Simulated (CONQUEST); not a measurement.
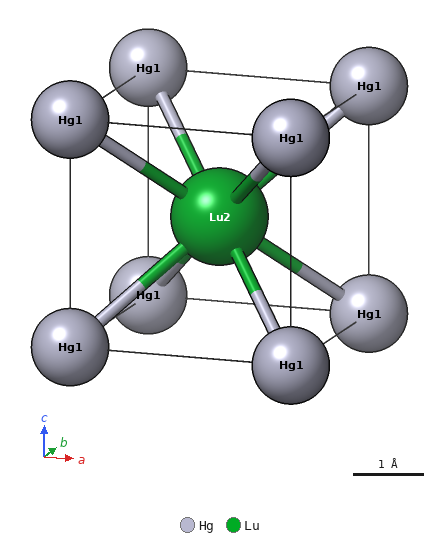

Figure 1. The input geometry (ball-and-stick view of the cell of the calculation, seen slightly off an axis; atoms are numbered from 1 in the order of the input).

## Run report: LuHg, band-structure run

The run: band-structure run of LuHg (Pm-3m, 2 atoms in the cell). Method and program: Kohn-Sham DFT of a periodic cell, PBEsol, PseudoDojo NC PBEsol, spin-polarised (CONQUEST 1.3).

The structure derives from an entry of the Crystallography Open Database. The geometry was changed: volume scaled by 0.8.

### Input
```
IO.Title LuHg
IO.Coordinates coords.dat
IO.FractionalAtomicCoords F
IO.Iprint 2
IO.Iprint_init 1
General.NumberOfSpecies 2
General.PseudopotentialType hamann
AtomMove.TypeOfRun static
AtomMove.FullStress T
Grid.GridCutoff 120
DM.SolutionMethod diagon
Diag.MPMesh F
Diag.kT 0.00183747
minE.SCTolerance 1e-6
SC.MaxIters 100
Spin.SpinPolarised T
Spin.FixSpin F
SC.LinearMixingFactor 0.3
SC.MaxPulay 8
SC.LateStageReset 10
minE.SelfConsistent F
General.LoadRho T
Diag.KspaceLines T
Diag.NumKptLines 6
Diag.NumKpts 10
IO.writeDOS T
%block ChemicalSpeciesLabel
1 200.590 Hg
2 174.970 Lu
%endblock
%block Diag.KpointLines
0.000000 0.000000 0.000000
0.000000 0.500000 0.000000
0.000000 0.500000 0.000000
0.500000 0.500000 0.000000
0.500000 0.500000 0.000000
0.000000 0.000000 0.000000
0.000000 0.000000 0.000000
0.500000 0.500000 0.500000
0.500000 0.500000 0.500000
0.000000 0.500000 0.000000
0.500000 0.500000 0.000000
0.500000 0.500000 0.500000
%endblock
```

Launched with:
```bash
Conquest (self-consistent run, then this one in the same folder)
```

### Output
```
Simulation cell dimensions:     6.3276 a0 x     6.3276 a0 x     6.3276 a0

      Atomic coordinates (a0)
         Atom         X         Y         Z  Species
            1    0.0000    0.0000    0.0000        1
            2    3.1638    3.1638    3.1638        2
    Using
        This calculation includes non-local pseudopotentials,
         with a maximum core radius of      8.91980551

    Job title: LuHg
    Job to be run: static calculation

    Ground state search:
      Support functions represented with PAO basis
      1:1 PAO to SF mapping
      Spin-polarised electrons; population difference free
      Solving for the K matrix using diagonalisation
      Using Fermi-Dirac smearing

    Integration grid size:     32 x   32 x   32

    Integration grid spacing:  0.198 a0 x 0.198 a0 x 0.198 a0

    Number of species:  2
    --------------------------------------------------------
    |   #  mass (au)  Charge (e)  SF Rad (a0)  NSF  Label  |
    --------------------------------------------------------
    |   1    200.590      20.000        6.921   19  Hg     |
    |   2    174.970      11.000        9.294   19  Lu     |
    --------------------------------------------------------

    LibXC version:  6. 2. 2
    Using the GGA functional Perdew, Burke & Ernzerhof SOL
    Using the GGA functional Perdew, Burke & Ernzerhof SOL

           radial cut-off to be used is taken to be max PAO cut-off radius for this species:    6.540870

           greatest ang. mom. for making density from PAOs:  2

           radial cut-off to be used is taken to be max PAO cut-off radius for this species:    8.919806

           greatest ang. mom. for making density from PAOs:  2
    Minimum blocs/proc is      512. Maximum blocs/proc is      512
    set_atom_dens: In set_atomic_density, electrons (spin=1):      15.500000000000
    set_atom_dens: In set_atomic_density, electrons (spin=2):      15.500000000000
 matrix_size & matrix_size_padH =           38          38

    Screened ion int: energy:    -161.968811313334 Ha

          Harris-Foulkes Energy            :      -213.304542583648868 Ha
          GroundState Energy (E-(1/2)TS)   :      -213.304760223514762 Ha
          Free Energy (E-TS)               :      -213.304977863380657 Ha
          DFT Total Energy                 :      -213.435563687744320 Ha
          Total number of electrons        :        31.000033378111752
          Number of electrons spin up      :        15.500016689055876
          Number of electrons spin down    :        15.500016689055876
          Spin polarisation (NeUP - NeDN)  :         0.000000000000000
      | Number of electrons (u/d)=        15.500017       15.500017
      |* band energy as 2Tr[K.H] =       -42.079589412770254 Ha
      |  screened ion-ion energy =      -161.968811313334385 Ha
      |  Ha correction           =         1.457461873164670 Ha
      |  XC correction           =       -10.713603730708881 Ha
      | GS Energy as E-(1/2)TS   =      -213.304760223514762 Ha
      | Free Energy as E-TS      =      -213.304977863380657 Ha
      |* Harris-Foulkes energy   =      -213.304542583648868 Ha
      |* DFT total energy        =      -213.435563687744320 Ha
      |  estimated accuracy      =         0.131021104095453 Ha
    get_E_and_F: Change in energy during last step of electronic optimisation:  0.00000E+00

    BIBLIOGRAPHY: Please consider citing the following references in the conquest.bib file

    CONQUEST:         Bowler2002pt, Miyazaki2004, Nakata2020
    Basis:            Bowler2019
    DM:               Bowler:2006xr
    Pseudopotentials: Hamann2013, Bowler2019
    XC references from LibXC:
```

### File coords.dat
```
    6.3276386738     0.0000000000     0.0000000000
    0.0000000000     6.3276386738     0.0000000000
    0.0000000000     0.0000000000     6.3276386738
2
  0.0000000000   0.0000000000   0.0000000000 1 T T T
  3.1638193369   3.1638193369   3.1638193369 2 T T T
```

### Key numbers

```json
{"quantity": "outcome", "value": "converged"}
{"quantity": "space group (tolerance 0.01 Å)", "value": "Pm-3m (221)"}
{"quantity": "electrons treated", "value": "31"}
{"quantity": "Fermi energy of the self-consistent step", "value": "−4.594 eV"}
{"quantity": "gap on the band path", "value": "0.00 eV"}
{"quantity": "net moment of the cell", "value": "0.00 μB"}
{"quantity": "hardware", "value": "1 thread of Intel Xeon (Granite Rapids), 16 GiB of memory available, shared host"}
{"quantity": "wall time", "value": "8.7 s"}
{"quantity": "peak memory", "value": "0.41 GiB"}
```

### Notes

Settings chosen away from the usual ones: SC.LateStageReset set to 10. Spin–orbit coupling is left out, which matters for Hg.
